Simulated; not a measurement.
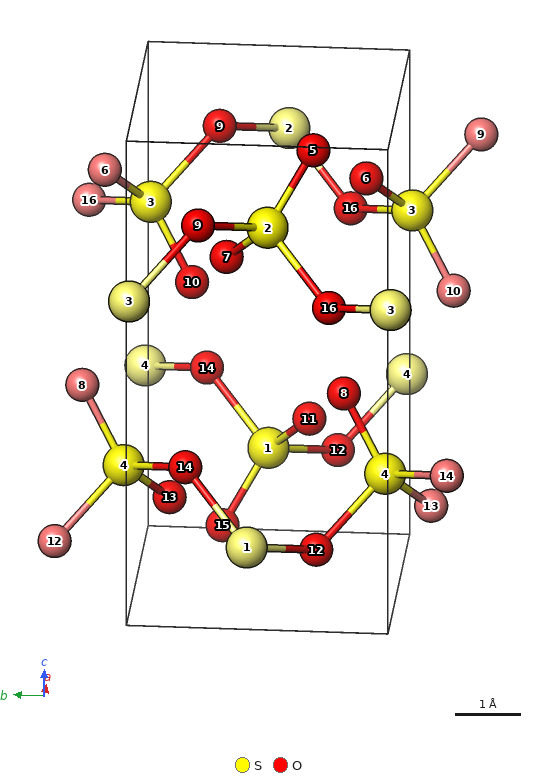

The input geometry (ball-and-stick view of the cell of the calculation, seen at an oblique angle; neighbours outside the cell are drawn fainter; atoms are numbered from 1 in the order of the input). Near neighbours in the crystal (not all of them lie inside the picture): S has 4 O at 1.40 to 1.63 Å; O has 1 S at 1.40 Å; O has 2 S at 1.63 Å.

# Geometry relaxation of SO3 (part 1 of 2)

SO3 (P2₁/c, 16 atoms in the cell), computed with DFT, r2SCAN, plane-wave PAW, default files, scalar-relativistic, no spin polarisation.

The structure derives from a Materials Project entry. It belongs to a series of runs on one base structure; here: functional r2SCAN, ions relaxed at fixed cell. Figures and captions count atoms from 1; the log counts them from 0 in places.

## The input
```yaml
crystal:
  lattice:
    - [6.1389335719, 0.0, 0.0]
    - [0.0, 4.06113924, 0.0]
    - [-3.0569270522, 0.0, 8.5555782954]
  atoms:
    - { symbol: S, position: [0.82205207, 0.5251247, 0.2060327] }
    - { symbol: S, position: [0.17794793, 0.4748753, 0.7939673] }
    - { symbol: S, position: [0.82205207, 0.9748753, 0.7060327] }
    - { symbol: S, position: [0.17794793, 0.0251247, 0.2939673] }
    - { symbol: O, position: [0.28085644, 0.30830019, 0.93555438] }
    - { symbol: O, position: [0.70626804, 0.14104433, 0.79304611] }
    - { symbol: O, position: [0.29373196, 0.64104433, 0.70695389] }
    - { symbol: O, position: [0.28085644, 0.19169981, 0.43555438] }
    - { symbol: O, position: [0.9961134, 0.72548896, 0.83151764] }
    - { symbol: O, position: [0.71914356, 0.80830019, 0.56444562] }
    - { symbol: O, position: [0.70626804, 0.35895567, 0.29304611] }
    - { symbol: O, position: [0.0038866, 0.27451104, 0.16848236] }
    - { symbol: O, position: [0.29373196, 0.85895567, 0.20695389] }
    - { symbol: O, position: [0.9961134, 0.77451104, 0.33151764] }
    - { symbol: O, position: [0.71914356, 0.69169981, 0.06444562] }
    - { symbol: O, position: [0.0038866, 0.22548896, 0.66848236] }
kpoints:
  mp_grid: { grid: [5, 7, 3] }
scf:
  occupations: { method: fermi_dirac, width: 0.01 }
hamiltonian:
  xc: r2scan
  pseudopotentials: { kind: paw }
output:
  forces: true
  stress: true
  populations: true
  efg:
    quadrupole_moments_barn: { S: -0.0694, O: -0.02558 }
    contact_densities: true
relax:
  f_tol: 0.02
  max_steps: 60
```

Hardware: 4 threads of Arm Neoverse N1, 54 GiB of memory available, shared host.

Command:
```bash
dft run input.yaml --threads 4 --pin off --max-ram 8192MiB --backend cpu --events-out ev --progress --plain --runs-dir out
```

## What the program printed
```
Warning: output.stress: scf.convergence.dr2_threshold = 1e-7 eV (the SCF's general default) is looser than the 1.6e-9 eV advised for a printed stress (1e-10 eV for each atom of the cell: 16). What an SCF threshold leaves in a stress goes as its square root, and in the free energy as the threshold itself, and one threshold admits the most on a small cell: of the crystals measured, under no hybrid functional and no lock of the moments, on runs that ended without the residual-converged pass, on stresses that held no estimate of that error, the worst erred by over 100 MPa in a component at 1e-7 eV an atom and by under 5 at 1e-10. Every solve of this run answers to scf.convergence.dr2_threshold, and the tensor of one is reported: a single SCF on the reported geometry and on this run's grids (its basis.xc_grid and basis.ecutrho_ratio typed), with scf.convergence.dr2_threshold at 1.6e-9 eV or tighter, prints it and tightens no other solve. Else set scf.convergence.dr2_threshold to 1.6e-9 eV or tighter. The threshold is an SCF's pass mark: one that does not reach it within its budget of iterations ends unconverged, or closes short of it on a stop that the run arms, and scf.convergence.dr2_threshold's page says what that costs each kind of run
Engine: dft, aarch64-unknown-linux-gnu
Pseudopotentials: kind: paw
Pseudopotential: S, paw, valence charge 6, recommended cutoff 500 eV (meta_gga), S.paw
Pseudopotential: O, paw, valence charge 6, recommended cutoff 500 eV (meta_gga), O.paw
Functional definition: r2SCAN
  parameter k0 = 0.174
  parameter k1 = 0.065
  parameter a1 = 4.9479
  exchange = r2scan_x(k0 = k0, k1 = k1, a1 = a1)
  correlation = r2scan_c
Crystal: 16 atoms, lattice volume = 213.300 Å³
Basis set: ecut = 500 eV, 5421 PW (Γ), exchange–correlation on 180×120×288 points (64 copies of the dense FFT grid, shifted against one another)
Bands: 64, of which v1, the nominal top of the filled ones, is band 48 counted from 1 (47 counted from 0)
Symmetry: 4 space group operations
Space group: P21/c (ITA 14), of the structure as read, at distance tolerance 6.0e-5 Å
k-points: 32 of 105
Non-local potential: S, projectors of the file, l = 0: 2, l = 1: 2, l = 2: 2
Non-local potential: O, projectors of the file, l = 0: 2, l = 1: 2, l = 2: 1
PAW form: soft (Blöchl's): semilocal exchange-correlation on the pseudo side does not see the compensation charge
PAW frozen core: S, regenerated for the run's functional (the file was generated under x = pbe(κ = 0.804, μ = 0.2195149727645171), c = pbe(β = 0.06672455060314922))
PAW frozen core: O, regenerated for the run's functional (the file was generated under x = pbe(κ = 0.804, μ = 0.2195149727645171), c = pbe(β = 0.06672455060314922))
PAW one-centre angular grid: S, 302 points (default); XC on 160 Gauss nodes
PAW one-centre angular grid: O, 302 points (default); XC on 160 Gauss nodes
Initial density: superposition of atomic densities (neutral atoms: chi_scale 0, normalization atom), corrected by the library's trained network
Initial wavefunctions: pseudopotential atomic-orbital guess
Functional: x = r2scan, c = r2scan; τ floored in thin density (d = 2e-4 eV/Å³)
SCF iter   1: F=—  HF=-10432.706870 eV  |F-HF|=—  |Δ(HF+E_count)|=         —  Δρ=9.51e-3  dr2=2.10e-1  dr2_τ=2.02e0  ethr=1.77e-3  ⟨swp⟩=7.3  Hψ=10077  notcnv=0  defer=107
preconditioner: auto → Resta (q_TF=auto, 2.388 Å⁻¹)  ε∞=3.0  [insulator: Δε(μ)=6.346 eV  Ē_g=17.719 eV  σ=0.010 eV  W_gap=1.00  n_scr=50 (ndim 8)  ℏωp=24.9 eV  f_vac=0.185  D(μ)=0.00/eV (n_scr^D=0)  ε∞_Penn≈3.0]
SCF iter   2: F=—  HF=-10432.926324 eV  |F-HF|=—  |Δ(HF+E_count)|=   2.19e-1  Δρ=5.17e-3  dr2=2.30e-2  dr2_τ=6.73e-3  ethr=2.19e-4  ⟨swp⟩=3.0  Hψ=4186  notcnv=0  defer=289
SCF iter   3: F=—  HF=-10432.916590 eV  |F-HF|=—  |Δ(HF+E_count)|=   9.73e-3  Δρ=1.56e-3  dr2=2.55e-3  dr2_τ=4.41e-4  ethr=2.39e-5  ⟨swp⟩=2.1  Hψ=3107  notcnv=0  defer=289
SCF iter   4: F=—  HF=-10432.915631 eV  |F-HF|=—  |Δ(HF+E_count)|=   9.58e-4  Δρ=4.04e-4  dr2=2.28e-4  dr2_τ=3.88e-5  ethr=2.66e-6  ⟨swp⟩=2.0  Hψ=3518  notcnv=0  defer=289
SCF iter   5: F=—  HF=-10432.915655 eV  |F-HF|=—  |Δ(HF+E_count)|=   2.34e-5  Δρ=1.92e-4  dr2=5.31e-5  dr2_τ=8.94e-6  ethr=2.38e-7  ⟨swp⟩=2.4  Hψ=3181  notcnv=0  defer=289
SCF iter   6: F=-10432.915660 eV  HF=-10432.915660 eV  |F-HF|=3.34e-7  |Δ(HF+E_count)|=   5.10e-6  Δρ=2.96e-5  dr2=2.64e-6  dr2_τ=2.42e-7  ethr=1.04e-8  ⟨swp⟩=3.1  Hψ=8155  notcnv=0
SCF 1 converged in 6 iterations: F = -10432.915660 eV  dr2 = 2.64e-6
  greatest PAW one-centre occupation: 0.892 electrons in one spin orbital (limit 2), on the O atom at site 14 (counted from 0), in its partial waves of l = 0
relax step   1: F+E_penalty+E_count = -10432.91566003 eV  Δ(F+E_penalty+E_count) = +0.000e0 eV  max|allowed force component| = 4.157e-1 eV/Å  Δτ_max = 0.0000 Å  (6 SCF iters, dr2 threshold 1.00e-5 eV, accepted)
Initial density: handed on by an earlier stage of this run
Initial wavefunctions: those handed on with the density
iter 1 solved again at ethr=1.61e-6 eV; its pass at ethr=3.10e-3 eV (dr2=1.54e-3 eV) is discarded
SCF iter   1: F=—  HF=-10432.923689 eV  |F-HF|=—  |Δ(HF+E_count)|=         —  Δρ=1.41e-3  dr2=1.73e-3  dr2_τ=1.25e-2  ethr=1.61e-6  ⟨swp⟩=3.6  Hψ=8086  notcnv=0  defer=293
preconditioner: auto → Resta (q_TF=auto, 2.388 Å⁻¹)  ε∞=3.0  [insulator: Δε(μ)=6.253 eV  Ē_g=17.601 eV  σ=0.010 eV  W_gap=1.00  n_scr=50 (ndim 8)  ℏωp=24.9 eV  f_vac=0.188  D(μ)=0.00/eV (n_scr^D=0)  ε∞_Penn≈3.0]
SCF iter   2: F=—  HF=-10432.924622 eV  |F-HF|=—  |Δ(HF+E_count)|=   9.33e-4  Δρ=7.01e-4  dr2=4.40e-4  dr2_τ=3.02e-5  ethr=1.61e-6  ⟨swp⟩=2.0  Hψ=3273  notcnv=0  defer=293
SCF iter   3: F=—  HF=-10432.924588 eV  |F-HF|=—  |Δ(HF+E_count)|=   3.45e-5  Δρ=1.28e-4  dr2=2.55e-5  dr2_τ=5.42e-6  ethr=4.59e-7  ⟨swp⟩=2.0  Hψ=2874  notcnv=0  defer=293
SCF iter   4: F=-10432.924589 eV  HF=-10432.924588 eV  |F-HF|=4.45e-7  |Δ(HF+E_count)|=   2.87e-7  Δρ=5.34e-5  dr2=2.72e-6  dr2_τ=4.89e-7  ethr=1.12e-8  ⟨swp⟩=4.8  Hψ=6837  notcnv=0
SCF 2 converged in 4 iterations: F = -10432.924589 eV  dr2 = 2.72e-6
relax step   2: F+E_penalty+E_count = -10432.92458852 eV  Δ(F+E_penalty+E_count) = -8.928e-3 eV  max|allowed force component| = 2.172e-1 eV/Å  Δτ_max = 0.0059 Å  (4 SCF iters, dr2 threshold 1.08e-5 eV, accepted)
SCF iter   1: F=—  HF=-10432.925511 eV  |F-HF|=—  |Δ(HF+E_count)|=         —  Δρ=2.21e-3  dr2=3.59e-3  dr2_τ=3.32e-2  ethr=5.18e-5  ⟨swp⟩=3.2  Hψ=4714  notcnv=0  defer=289
preconditioner: auto → Resta (q_TF=auto, 2.388 Å⁻¹)  ε∞=3.0  [insulator: Δε(μ)=6.213 eV  Ē_g=17.546 eV  σ=0.010 eV  W_gap=1.00  n_scr=50 (ndim 8)  ℏωp=24.9 eV  f_vac=0.187  D(μ)=0.00/eV (n_scr^D=0)  ε∞_Penn≈3.0]
SCF iter   2: F=—  HF=-10432.928213 eV  |F-HF|=—  |Δ(HF+E_count)|=   2.70e-3  Δρ=1.16e-3  dr2=1.05e-3  dr2_τ=8.60e-5  ethr=3.74e-6  ⟨swp⟩=2.0  Hψ=3877  notcnv=0  defer=289
SCF iter   3: F=—  HF=-10432.928287 eV  |F-HF|=—  |Δ(HF+E_count)|=   7.45e-5  Δρ=3.75e-4  dr2=2.11e-4  dr2_τ=3.99e-5  ethr=1.10e-6  ⟨swp⟩=2.0  Hψ=3347  notcnv=0  defer=289
SCF iter   4: F=—  HF=-10432.928248 eV  |F-HF|=—  |Δ(HF+E_count)|=   3.94e-5  Δρ=9.66e-5  dr2=7.61e-6  dr2_τ=2.00e-6  ethr=2.20e-7  ⟨swp⟩=2.5  Hψ=3134  notcnv=0  defer=289
SCF iter   5: F=-10432.928253 eV  HF=-10432.928252 eV  |F-HF|=7.77e-7  |Δ(HF+E_count)|=   4.13e-6  Δρ=3.24e-5  dr2=9.18e-7  dr2_τ=1.04e-7  ethr=3.07e-9  ⟨swp⟩=4.3  Hψ=6688  notcnv=0
SCF 3 converged in 5 iterations: F = -10432.928253 eV  dr2 = 9.18e-7
relax step   3: F+E_penalty+E_count = -10432.92825278 eV  Δ(F+E_penalty+E_count) = -3.664e-3 eV  max|allowed force component| = 2.815e-2 eV/Å  Δτ_max = 0.0098 Å  (5 SCF iters, dr2 threshold 2.95e-6 eV, accepted)
SCF iter   1: F=—  HF=-10432.920163 eV  |F-HF|=—  |Δ(HF+E_count)|=         —  Δρ=2.84e-3  dr2=4.79e-3  dr2_τ=5.98e-2  ethr=7.18e-5  ⟨swp⟩=3.4  Hψ=5086  notcnv=0  defer=289
preconditioner: auto → Resta (q_TF=auto, 2.388 Å⁻¹)  ε∞=3.0  [insulator: Δε(μ)=6.203 eV  Ē_g=17.541 eV  σ=0.010 eV  W_gap=1.00  n_scr=50 (ndim 8)  ℏωp=24.9 eV  f_vac=0.186  D(μ)=0.00/eV (n_scr^D=0)  ε∞_Penn≈3.0]
SCF iter   2: F=—  HF=-10432.928151 eV  |F-HF|=—  |Δ(HF+E_count)|=   7.99e-3  Δρ=1.56e-3  dr2=1.62e-3  dr2_τ=1.59e-4  ethr=4.98e-6  ⟨swp⟩=2.0  Hψ=3968  notcnv=0  defer=289
SCF iter   3: F=—  HF=-10432.928367 eV  |F-HF|=—  |Δ(HF+E_count)|=   2.16e-4  Δρ=4.73e-4  dr2=3.46e-4  dr2_τ=5.72e-5  ethr=1.69e-6  ⟨swp⟩=2.1  Hψ=3260  notcnv=0  defer=289
SCF iter   4: F=—  HF=-10432.928303 eV  |F-HF|=—  |Δ(HF+E_count)|=   6.33e-5  Δρ=1.22e-4  dr2=1.20e-5  dr2_τ=2.31e-6  ethr=3.60e-7  ⟨swp⟩=2.2  Hψ=2761  notcnv=0  defer=289
SCF iter   5: F=—  HF=-10432.928361 eV  |F-HF|=—  |Δ(HF+E_count)|=   5.72e-5  Δρ=3.61e-5  dr2=1.22e-6  dr2_τ=1.29e-7  ethr=1.26e-8  ⟨swp⟩=2.0  Hψ=3043  notcnv=0  defer=289
SCF iter   6: F=—  HF=-10432.928362 eV  |F-HF|=—  |Δ(HF+E_count)|=   1.31e-6  Δρ=7.12e-6  dr2=1.12e-7  dr2_τ=8.39e-9  ethr=1.27e-9  ⟨swp⟩=2.0  Hψ=3097  notcnv=0  defer=289
SCF iter   7: F=-10432.928362 eV  HF=-10432.928362 eV  |F-HF|=2.30e-8  |Δ(HF+E_count)|=   4.27e-8  Δρ=4.86e-6  dr2=4.10e-8  dr2_τ=5.02e-9  ethr=1.04e-10  ⟨swp⟩=4.0  Hψ=6496  notcnv=0
SCF 4 converged in 7 iterations: F = -10432.928362 eV  dr2 = 4.10e-8
relax step   4: F+E_penalty+E_count = -10432.92836186 eV  Δ(F+E_penalty+E_count) = -1.091e-4 eV  max|allowed force component| = 1.677e-2 eV/Å  Δτ_max = 0.0107 Å  (7 SCF iters, accepted)
NSCF: frozen V_eff on 32 k-points
the band table was solved once a step of the walk had ended and its energy, with any forces and stress, was formed, with the checks that follow a solve (10786 applications of the Hamiltonian). They found nothing against the state; the energy, forces and stress were not computed again (output.eigenvalues in the input reference)
iter 1 solved again at ethr=4.27e-11 eV; its pass at ethr=3.10e-3 eV (dr2=4.10e-8 eV) is discarded
SCF iter   1: F=—  HF=-10432.928362 eV  |F-HF|=—  |Δ(HF+E_count)|=         —  Δρ=4.86e-6  dr2=4.10e-8  dr2_τ=5.02e-9  ethr=4.27e-11  ⟨swp⟩=1.0  Hψ=5753  notcnv=0
preconditioner: auto → Resta (q_TF=auto, 2.388 Å⁻¹)  ε∞=3.0  [insulator: Δε(μ)=6.203 eV  Ē_g=17.539 eV  σ=0.010 eV  W_gap=1.00  n_scr=50 (ndim 8)  ℏωp=24.9 eV  f_vac=0.186  D(μ)=0.00/eV (n_scr^D=0)  ε∞_Penn≈3.0]
SCF iter   2: F=-10432.928362 eV  HF=-10432.928362 eV  |F-HF|=1.96e-9  |Δ(HF+E_count)|=   6.76e-9  Δρ=1.27e-6  dr2=4.62e-9  dr2_τ=1.10e-9  ethr=4.27e-11  ⟨swp⟩=4.0  Hψ=6339  notcnv=0
SCF 5 converged in 2 iterations: F = -10432.928362 eV  dr2 = 4.62e-9
```

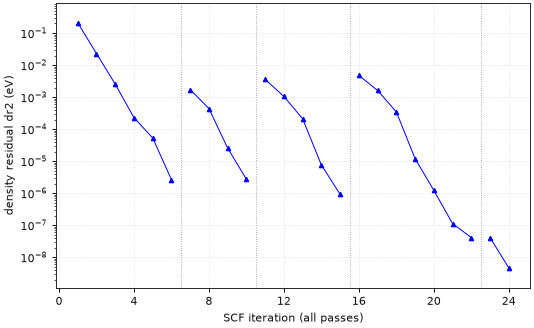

Convergence of the self-consistent field: density residual dr2 against the SCF iteration. Dotted lines part the SCF passes that the log prints in full.

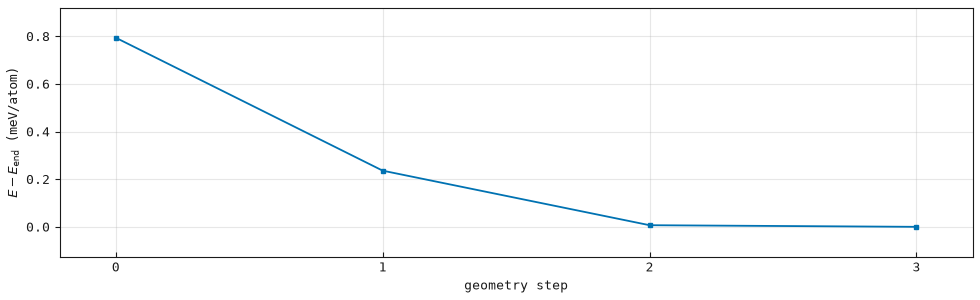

Progress of the relaxation, step by step (the first geometry is step 0 here and step 1 in the log). The largest moves, 0.012 Å, are those of O6, O7, O11 and O13. By element the largest moves are O 0.012 Å, S 0.007 Å. The lattice vectors keep their values. Among the contacts that change: S1–O11 1.401 → 1.408 Å. The space group stays P2_1/c (No. 14). The energy falls by 0.8 meV per atom in 3 geometry steps. The largest force component goes from 0.42 to 0.017 eV/Å. (Atoms are counted from 1 in the order of the input.)

```
NSCF: frozen V_eff on 32 k-points
the band table was solved once a step of the walk had ended and its energy, with any forces and stress, was formed, with the checks that follow a solve (8441 applications of the Hamiltonian). They found nothing against the state; the energy, forces and stress were not computed again (output.eigenvalues in the input reference)
SCF converged after 2 iterations
Free energy (F): -10432.928362 eV
Harris-Foulkes:  -10432.928362 eV  (|F-HF|=1.96e-9)
Internal energy: -10432.928362 eV  (E = F + TS)
E sigma→0 (E₀):  -10432.928362 eV
Fermi energy:    3.555538 eV
--- Per-component energies (eV) ---
  E_band       = -723.829197
  E_kinetic    = 2589.153391
  E_local      = -6918.132326  (includes V_loc(G=0)·N_el)
  E_nonlocal   = 673.448180
  E_hartree    = 2475.078630
  E_xc         = -1244.992320
  E_vxc        = -1655.899992  (∫ρ·V_xc dr)
  E_paw        = -4361.963408  (= ΣΔE_a)
  E_vpaw       = -470.596699  (= ΣTr[D̂ρ^β])
  E_aug_tail   = 0.012418  (compensation charges beyond the density's cutoff)
  E_vtau       = 108.028795  (kinetic-family band-sum trace: ∫τ·v_τ [+ j·A + Jᵃ·Aᵃ] dr)
  E_ewald      = -3644.710570
  E_core_change = -0.822358  (= ΣΔE_core)
  E_smearing   = -0.000000  (= −TS)
  E_closure    = 0.000000  (closes the sum)
  Σ components = -10432.928362   (vs F -10432.928362, Δ=0.00e0)
--- Forces (eV/Å), atoms counted from 1 ---
  atom   1  S     -0.00169991     0.00209075    -0.00737071
  atom   2  S      0.00169991    -0.00209075     0.00737071
  atom   3  S     -0.00169991    -0.00209075    -0.00737071
  atom   4  S      0.00169991     0.00209075     0.00737071
  atom   5  O     -0.00049878     0.00922994    -0.01126097
  atom   6  O      0.00274760    -0.01001384    -0.00508972
  atom   7  O     -0.00274760    -0.01001384     0.00508972
  atom   8  O     -0.00049878    -0.00922994    -0.01126097
  atom   9  O     -0.00502374     0.00026354     0.01665295
  atom  10  O      0.00049878     0.00922994     0.01126097
  atom  11  O      0.00274760     0.01001384    -0.00508972
  atom  12  O      0.00502374    -0.00026354    -0.01665295
  atom  13  O     -0.00274760     0.01001384     0.00508972
  atom  14  O     -0.00502374    -0.00026354     0.01665295
  atom  15  O      0.00049878    -0.00922994     0.01126097
  atom  16  O      0.00502374     0.00026354    -0.01665295
  max |Σ_I F_I| component: 1.73e-18 eV/Å
--- Stress (GPa, compression-positive) ---
        0.427862       0.000000      -0.015973
        0.000000       0.344941       0.000000
       -0.015975       0.000000       0.379594
  P = ⅓ Tr σ = 0.3841 GPa (3.841 kbar)
```

The run behind this (16 atoms in its input) took 1.7 min of wall time on 4 threads of Arm Neoverse N1. The machine was shared, so the time is rough. The program was a development build.
